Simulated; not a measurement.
# Structure of Ni

Ni, cubic, space group Im3̄m (No. 229); a = 2.756 Å. This is the relaxed structure, by PBEsol.

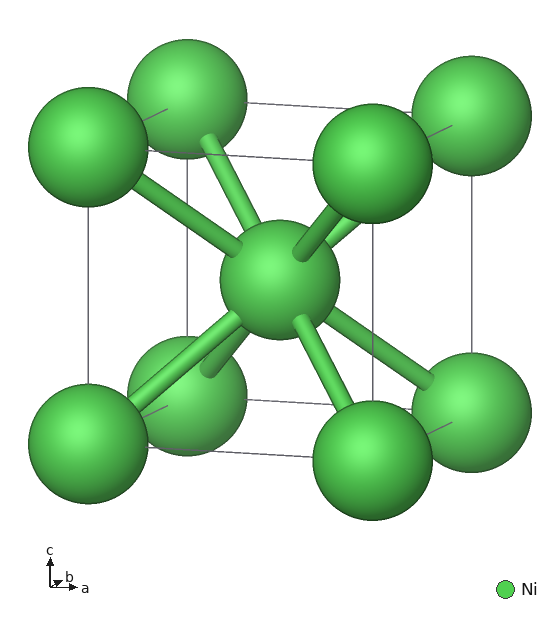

The frame is the conventional cell.

Around each Ni lie eight Ni, at the corners of a regular cube, 2.39 Å away. Six more follow at 2.76 Å.

With 2 formula units in a cell of 20.9 Å³ the density is 9.31 g/cm³. This is not the usual form of Ni, which has the space group Fm3̄m.

Measured cost: 14 s on 4 threads of Arm Neoverse N1, shared host (cell relaxation, PBEsol, spin-polarised, Ni, 1 atom, k-mesh 20×20×20, cutoff 420 eV).
